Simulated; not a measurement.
Geometry relaxation, with input and output: Rh12H (part 1 of 2)

Rh12H (slab, 13 atoms in the cell), computed with DFT, PBE, plane waves, PAW, PAW set soft_1, no spin polarisation.

The structure derives from an entry of the Crystallography Open Database. The input holds or restrains some coordinates. Figures and captions count atoms from 1; the log counts them from 0 in places.

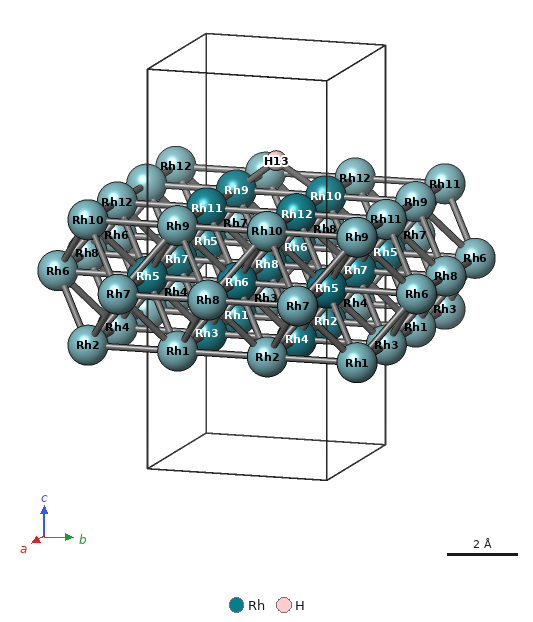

The starting structure (ball-and-stick view of the cell of the calculation, with the vacuum cut short, seen slightly off an axis; neighbours outside the cell are drawn fainter; atoms are numbered from 1 in the order of the input).

The input
```yaml
crystal:
  lattice:
    - [5.4165863251, 0.0, 0.0]
    - [0.0, 5.4165863251, 0.0]
    - [0.0, 0.0, 19.173739469]
  atoms:
    - { symbol: Rh, position: [0.25, 0.25, 0.2086186686] }
    - { symbol: Rh, position: [0.25, 0.75, 0.2086186686] }
    - { symbol: Rh, position: [0.75, 0.25, 0.2086186686] }
    - { symbol: Rh, position: [0.75, 0.75, 0.2086186686] }
    - { symbol: Rh, position: [0.0, 0.0, 0.3044995961] }
    - { symbol: Rh, position: [0.0, 0.5, 0.3044995961] }
    - { symbol: Rh, position: [0.5, 0.0, 0.3044995961] }
    - { symbol: Rh, position: [0.5, 0.5, 0.3044995961] }
    - { symbol: Rh, position: [0.25, 0.25, 0.4002213278] }
    - { symbol: Rh, position: [0.25, 0.75, 0.4002213278] }
    - { symbol: Rh, position: [0.75, 0.25, 0.4002213278] }
    - { symbol: Rh, position: [0.75, 0.75, 0.4002213278] }
    - { symbol: H, position: [0.3333333333, 0.5, 0.4539531196] }
basis:
  ecutwfc: "400 eV"
kpoints:
  mp_grid: { grid: [5, 5, 1] }
hamiltonian:
  xc: pbe
  pseudopotentials: { kind: paw, paw: { folder: soft_1 } }
scf:
  occupations: { method: gaussian, width: 0.2 }
output:
  forces: true
  eigenvalues: true
relax:
  adjacent_minimum: "off"
  f_tol: 0.025
  max_steps: 16
  constraints:
    - { sites: [0, 1, 2, 3, 4, 5, 6, 7, 8, 9, 10, 11] }
    - { sites: [12], fix: xy }
efield:
  axis: 3
  dipole_correction: true
  ramp_width: 0.04
```

Machine: 4 threads of Arm Neoverse V1, 24 GiB of memory available, shared host.

Launched with:
```bash
dft run input.yaml --threads 4 --pin off --max-ram 12288MiB --backend cpu --events-out ev --progress --plain --runs-dir out
```

The program's output
```
Warning: basis.ecutwfc = 400 eV is below the records' recommended 420 eV, and the density's cutoff is lower with it unless basis.ecutrho_ratio is high enough to keep the records' density cutoff: compare with a run at a higher cutoff
The last accepted step is kept in [file] (removed where the run ends without a failure and the disk answers)
Engine: dft, aarch64-unknown-linux-gnu
Pseudopotentials: kind: paw
Pseudopotential: Rh, paw, valence charge 17, recommended cutoff 420 eV (normal), [file]
Pseudopotential: H, paw, valence charge 1, recommended cutoff 420 eV (normal), [file]
Functional definition: PBE
  parameter kappa = 0.804
  parameter beta = 0.06672455060314922
  exchange = pbe_x(kappa = kappa, mu = beta*pi^2/3)
  correlation = pbe_c(beta = beta)
Crystal: 13 atoms, lattice volume = 562.546 Å³
Basis set: ecut = 400 eV, 10191 PW (Γ), exchange–correlation on 72×72×256 points (8 copies of the dense FFT grid, shifted against one another)
Bands: 123, of which v1, the nominal top of the filled ones, is band 103 counted from 1 (102 counted from 0)
Symmetry: 2 space group operations
Space group: Pm (ITA 6), of the structure as read, at distance tolerance 8.3e-5 Å
k-points: 9 of 25 (time reversal used)
Non-local potential: Rh, projectors of the file, l = 0: 3, l = 1: 2, l = 2: 2, l = 3: 1
Non-local potential: H, projectors of the file, l = 0: 2, l = 1: 1
PAW form: soft (Blöchl's): semilocal exchange-correlation on the pseudo side does not see the compensation charge
PAW one-centre angular grid: Rh, 590 points (default); XC on 64 Gauss nodes
PAW one-centre angular grid: H, 110 points (default); XC on 64 Gauss nodes
Initial density: superposition of atomic densities (neutral atoms: chi_scale 0, normalization atom)
Initial wavefunctions: pseudopotential atomic-orbital guess
Functional: x = pbe(κ = 0.804, μ = 0.2195149727645171), c = pbe(β = 0.06672455060314922)
SCF iter   1: F=—  HF=-76848.590690 eV  |F-HF|=—  |Δ(HF+E_count)|=         —  Δρ=5.31e-2  dr2=1.89e1  ethr=3.10e-3  p=0.001 e·Å  D=2.40e-4 V/Å  ΔV_dip=-0.00 eV  dr2_dipole=2.40e-1  V_vac-E_F(+/−)=5.79/5.80 eV  ⟨swp⟩=8.7  Hψ=4875  notcnv=0
efield: sawtooth ramp at fractional position 0.8113 (placed from the atoms, in the widest stretch of the axis that holds none; the zero of the levels goes with the place), width 0.0400; the density the first Hamiltonian is built on has a dipole p = 0.001 e·Å; the dipole correction subtracts the counter field D = 2.40e-4 V/Å, which shifts the + side's vacuum level by -0.00 eV against the − side's; the planar-averaged density in the ramp window peaks in size at 1.2e-4 e/Å³
preconditioner: auto → LDOS  [metal: Δε(μ)=0.023 eV  Ē_g=5.248 eV  σ=0.200 eV  W_gap=0.06  n_scr=102 (ndim 8)  ℏωp=16.3 eV  f_vac=0.613  D(μ)=15.97/eV (n_scr^D=92)  β→1.0]
SCF iter   2: F=—  HF=-76852.919966 eV  |F-HF|=—  |Δ(HF+E_count)|=    4.33e0  Δρ=6.90e-2  dr2=3.30e1  ethr=3.10e-3  p=-0.037 e·Å  D=-1.18e-2 V/Å  ΔV_dip=0.23 eV  dr2_dipole=2.30e-3  V_vac-E_F(+/−)=5.15/4.93 eV  ⟨swp⟩=3.3  Hψ=2983  notcnv=0  defer=39
SCF iter   3: F=—  HF=-76843.625654 eV  |F-HF|=—  |Δ(HF+E_count)|=    9.29e0  Δρ=1.58e-2  dr2=1.49e0  ethr=3.10e-3  p=-0.022 e·Å  D=-7.15e-3 V/Å  ΔV_dip=0.14 eV  dr2_dipole=2.03e-3  V_vac-E_F(+/−)=5.32/5.18 eV  ⟨swp⟩=2.8  Hψ=2416  notcnv=0  defer=45
SCF iter   4: F=—  HF=-76843.174925 eV  |F-HF|=—  |Δ(HF+E_count)|=   4.51e-1  Δρ=2.36e-3  dr2=3.57e-2  ethr=7.28e-4  p=-0.023 e·Å  D=-7.46e-3 V/Å  ΔV_dip=0.14 eV  dr2_dipole=1.70e-4  V_vac-E_F(+/−)=5.20/5.06 eV  ⟨swp⟩=3.0  Hψ=2797  notcnv=0  defer=45
SCF iter   5: F=—  HF=-76843.171100 eV  |F-HF|=—  |Δ(HF+E_count)|=   3.83e-3  Δρ=7.22e-4  dr2=6.03e-3  ethr=1.74e-5  p=-0.025 e·Å  D=-7.88e-3 V/Å  ΔV_dip=0.15 eV  dr2_dipole=1.46e-5  V_vac-E_F(+/−)=5.18/5.03 eV  ⟨swp⟩=2.0  Hψ=1555  notcnv=0  defer=45
SCF iter   6: F=—  HF=-76843.170980 eV  |F-HF|=—  |Δ(HF+E_count)|=   1.20e-4  Δρ=4.32e-4  dr2=2.09e-3  ethr=2.94e-6  p=-0.025 e·Å  D=-8.16e-3 V/Å  ΔV_dip=0.16 eV  dr2_dipole=9.95e-8  V_vac-E_F(+/−)=5.13/4.97 eV  ⟨swp⟩=3.3  Hψ=2259  notcnv=0  defer=45
SCF iter   7: F=—  HF=-76843.170572 eV  |F-HF|=—  |Δ(HF+E_count)|=   4.08e-4  Δρ=1.91e-4  dr2=2.71e-4  ethr=1.02e-6  p=-0.026 e·Å  D=-8.44e-3 V/Å  ΔV_dip=0.16 eV  dr2_dipole=3.11e-6  V_vac-E_F(+/−)=5.12/4.96 eV  ⟨swp⟩=2.1  Hψ=1601  notcnv=0  defer=45
SCF iter   8: F=-76843.170534 eV  HF=-76843.170526 eV  |F-HF|=7.99e-6  |Δ(HF+E_count)|=   4.59e-5  Δρ=3.89e-5  dr2=1.07e-5  ethr=7.62e-9  p=-0.026 e·Å  D=-8.51e-3 V/Å  ΔV_dip=0.16 eV  dr2_dipole=1.52e-7  V_vac-E_F(+/−)=5.12/4.96 eV  ⟨swp⟩=14.2  Hψ=5918  notcnv=0
WARN: efield: at this solve's end the planar-averaged density reaches -1.20e-4 e/Å³ inside the ramp window [0.7591, 0.9034] (bound 1e-5 e/Å³); by the running means of the window's planes the mean density over a ramp is at most 2.40e-5 e/Å³, which is held to the bound (the quickstart, § The vacuum guard, A window that rings); the window's nearer edge stands 5.85 Å from this solve's nearest atom along the axis. Its work functions, free energy, forces, stress, dipole, levels and responses can be off, and this figure does not tell by how much. A short vacuum, a low `basis.ecutwfc` or `basis.ecutrho_ratio` and negative occupations (`scf.occupations.method`) can put density there. See the manual's quickstart, § The vacuum guard
SCF 1 converged in 8 iterations: F = -76843.170534 eV  dr2 = 1.07e-5
  greatest PAW one-centre occupation: 1.000 electrons in one spin orbital (limit 2), on the Rh atom at site 6 (counted from 0), in its partial waves of l = 0
relax step   1: F+E_penalty+E_count = -76843.17053375 eV  Δ(F+E_penalty+E_count) = +0.000e0 eV  max|allowed force component| = 8.193e-2 eV/Å  Δτ_max = 0.0000 Å  (8 SCF iters, dr2 threshold 1.56e-5 eV, accepted)
Initial density: handed on by an earlier stage of this run
Initial wavefunctions: those handed on with the density
iter 1 solved again at ethr=3.83e-7 eV; its pass at ethr=3.10e-3 eV (dr2=7.85e-4 eV) is discarded
SCF iter   1: F=—  HF=-76843.172084 eV  |F-HF|=—  |Δ(HF+E_count)|=         —  Δρ=2.82e-4  dr2=7.87e-4  ethr=3.83e-7  p=-0.026 e·Å  D=-8.51e-3 V/Å  ΔV_dip=0.16 eV  dr2_dipole=7.73e-5  V_vac-E_F(+/−)=5.12/4.96 eV  ⟨swp⟩=2.1  Hψ=3035  notcnv=0
efield: sawtooth ramp at fractional position 0.8113 (handed on by an earlier solve), width 0.0400; the density the first Hamiltonian is built on has a dipole p = -0.026 e·Å; the dipole correction subtracts the counter field D = -8.51e-3 V/Å, which shifts the + side's vacuum level by +0.16 eV against the − side's; the planar-averaged density in the ramp window peaks in size at 1.2e-4 e/Å³
preconditioner: auto → LDOS  [metal: Δε(μ)=0.012 eV  Ē_g=4.996 eV  σ=0.200 eV  W_gap=0.03  n_scr=102 (ndim 8)  ℏωp=16.3 eV  f_vac=0.620  D(μ)=18.64/eV (n_scr^D=130)  β→1.0]
SCF iter   2: F=—  HF=-76843.172079 eV  |F-HF|=—  |Δ(HF+E_count)|=   4.44e-6  Δρ=1.26e-4  dr2=1.77e-4  ethr=3.83e-7  p=-0.027 e·Å  D=-8.79e-3 V/Å  ΔV_dip=0.17 eV  dr2_dipole=1.16e-5  V_vac-E_F(+/−)=5.12/4.95 eV  ⟨swp⟩=2.1  Hψ=1550  notcnv=0
SCF iter   3: F=—  HF=-76843.172064 eV  |F-HF|=—  |Δ(HF+E_count)|=   1.49e-5  Δρ=6.50e-5  dr2=4.37e-5  ethr=8.66e-8  p=-0.027 e·Å  D=-8.75e-3 V/Å  ΔV_dip=0.17 eV  dr2_dipole=3.58e-7  V_vac-E_F(+/−)=5.12/4.95 eV  ⟨swp⟩=2.4  Hψ=1778  notcnv=0
SCF iter   4: F=—  HF=-76843.171182 eV  |F-HF|=—  |Δ(HF+E_count)|=   8.82e-4  Δρ=1.59e-5  dr2=2.51e-6  ethr=2.13e-8  p=-0.027 e·Å  D=-8.79e-3 V/Å  ΔV_dip=0.17 eV  dr2_dipole=6.63e-8  V_vac-E_F(+/−)=5.12/4.95 eV  ⟨swp⟩=3.1  Hψ=1937  notcnv=0
SCF iter   5: F=—  HF=-76843.171182 eV  |F-HF|=—  |Δ(HF+E_count)|=   3.47e-7  Δρ=4.29e-6  dr2=2.05e-7  ethr=1.22e-9  p=-0.027 e·Å  D=-8.82e-3 V/Å  ΔV_dip=0.17 eV  dr2_dipole=2.57e-9  V_vac-E_F(+/−)=5.12/4.95 eV  ⟨swp⟩=2.0  Hψ=1624  notcnv=0
iter 6 did not close the SCF: its close was put off until two iterations running show no level that it waits for move by more than its bar (scf_convergence_deferred on its scf_iter line)
SCF iter   6: F=-76843.171183 eV  HF=-76843.171183 eV  |F-HF|=3.23e-8  |Δ(HF+E_count)|=   2.99e-7  Δρ=1.87e-6  dr2=4.02e-8  ethr=4.88e-11  p=-0.027 e·Å  D=-8.83e-3 V/Å  ΔV_dip=0.17 eV  dr2_dipole=1.68e-9  V_vac-E_F(+/−)=5.12/4.95 eV  ⟨swp⟩=11.1  Hψ=4620  notcnv=0
iter 7 did not close the SCF: its close was put off until two iterations running show no level that it waits for move by more than its bar (scf_convergence_deferred on its scf_iter line)
SCF iter   7: F=-76843.171183 eV  HF=-76843.171183 eV  |F-HF|=1.29e-8  |Δ(HF+E_count)|=   4.00e-8  Δρ=6.93e-7  dr2=6.00e-9  ethr=1.96e-11  p=-0.027 e·Å  D=-8.84e-3 V/Å  ΔV_dip=0.17 eV  dr2_dipole=1.07e-10  V_vac-E_F(+/−)=5.12/4.95 eV  ⟨swp⟩=4.4  Hψ=3730  notcnv=0
SCF iter   8: F=-76843.171183 eV  HF=-76843.171183 eV  |F-HF|=4.35e-9  |Δ(HF+E_count)|=   1.16e-8  Δρ=2.55e-7  dr2=6.81e-10  ethr=2.93e-12  p=-0.027 e·Å  D=-8.84e-3 V/Å  ΔV_dip=0.17 eV  dr2_dipole=5.03e-11  V_vac-E_F(+/−)=5.12/4.95 eV  ⟨swp⟩=3.7  Hψ=2981  notcnv=0
WARN: efield: at this solve's end the planar-averaged density reaches 1.20e-4 e/Å³ inside the ramp window [0.7591, 0.9034] (bound 1e-5 e/Å³), and -1.20e-4 e/Å³ on another of its planes; by the running means of the window's planes the mean density over a ramp is at most 2.39e-5 e/Å³, which is held to the bound (the quickstart, § The vacuum guard, A window that rings); the window's nearer edge stands 5.84 Å from this solve's nearest atom along the axis. Its work functions, free energy, forces, stress, dipole, levels and responses can be off, and this figure does not tell by how much. A short vacuum, a low `basis.ecutwfc` or `basis.ecutrho_ratio` and negative occupations (`scf.occupations.method`) can put density there. See the manual's quickstart, § The vacuum guard
SCF 2 converged in 8 iterations: F = -76843.171183 eV  dr2 = 6.81e-10
relax step   2: F+E_penalty+E_count = -76843.17118284 eV  Δ(F+E_penalty+E_count) = -6.491e-4 eV  max|allowed force component| = 7.646e-3 eV/Å  Δτ_max = 0.0144 Å  (8 SCF iters, accepted)
```

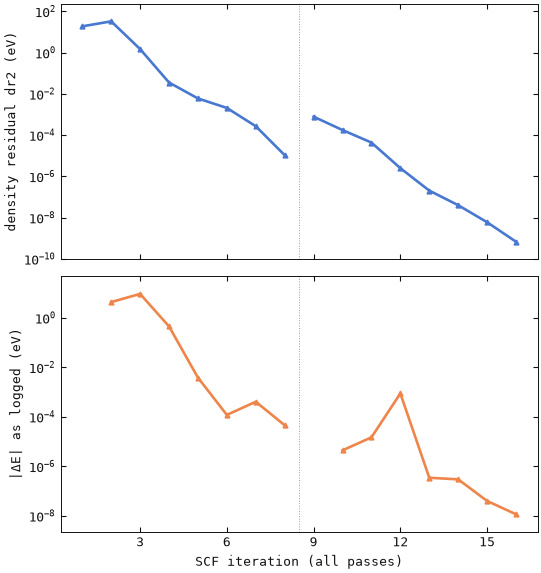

Convergence of the self-consistent field: density residual dr2 and size of the energy change against the SCF iteration. The dotted lines part the SCF passes of the relaxation: geometry steps, rejected trials and re-solves on a re-selected basis. The passes take 8 and 8 iterations.

```
SCF converged after 8 iterations
Free energy (F): -76843.171183 eV
Harris-Foulkes:  -76843.171183 eV  (|F-HF|=4.35e-9)
Internal energy: -76842.798155 eV  (E = F + TS)
E sigma→0 (E₀):  -76842.984669 eV
Entropy (-TS):   -0.373028 eV (-28.694 meV/atom)
Fermi energy:    3.052091 eV
Dipole field:    D = -0.008849 V/Å  (p = -0.027511 e·Å, saw-weighted, corrected)
Work function:   Φ+ = 5.1224 eV   Φ− = 4.9522 eV
Levels:          The Fermi level and band energies are counted from a zero that moves with the ramp; work functions are not
Vacuum region:   at the solve's end the planar-averaged density reaches 1.20e-4 e/Å³ inside the ramp window [0.7591, 0.9034] (bound 1e-5 e/Å³), and -1.20e-4 e/Å³ on another of its planes; by the running means of the window's planes the mean density over a ramp is at most 2.39e-5 e/Å³, which is held to the bound (the quickstart, § The vacuum guard, A window that rings)
--- Per-component energies (eV) ---
  E_band       = -4881.226824
  E_kinetic    = 6445.262665
  E_local      = -232646.956172  (includes V_loc(G=0)·N_el)
  E_nonlocal   = 3593.382874
  E_hartree    = 112115.801102
  E_xc         = -2416.361038
  E_vxc        = -3030.692095  (∫ρ·V_xc dr)
  E_paw        = -43244.432548  (= ΣΔE_a)
  E_vpaw       = -3472.917223  (= ΣTr[D̂ρ^β])
  E_aug_tail   = 0.005076  (compensation charges beyond the density's cutoff)
  E_efield     = 0.000122  (sawtooth field / dipole correction)
  E_vefield    = -0.907833  (∫n·V_field dr)
  E_ewald      = 79310.499764
  E_smearing   = -0.373028  (= −TS)
  E_closure    = 0.000000  (closes the sum)
  Σ components = -76843.171183   (vs F -76843.171183, Δ=0.00e0)
--- Forces (eV/Å), atoms counted from 1 ---
  atom   1  Rh    -0.01143871    -0.04099886     0.00023518
  atom   2  Rh    -0.01143871     0.04099886     0.00023518
  atom   3  Rh    -0.02712840     0.08786025    -0.04309255
  atom   4  Rh    -0.02712840    -0.08786025    -0.04309255
  atom   5  Rh    -0.09277492     0.00000000     0.04524787
  atom   6  Rh     0.01388417     0.00000000    -0.12536657
  atom   7  Rh     0.04536644     0.00000000    -0.03828331
  atom   8  Rh     0.00310711     0.00000000    -0.22572175
  atom   9  Rh     0.05522231     0.01063894     0.21837726
  atom  10  Rh     0.05522231    -0.01063894     0.21837726
  atom  11  Rh     0.02826950    -0.07563644    -0.00729206
  atom  12  Rh     0.02826950     0.07563644    -0.00729206
  atom  13  H     -0.05943047     0.00000000     0.00764647
  max |Σ_I F_I| component: 2.16e-5 eV/Å
```

The run behind this (13 atoms in its input) took 42 s (wall time) on 4 threads of Arm Neoverse V1. The machine was shared, and the program was a development build.
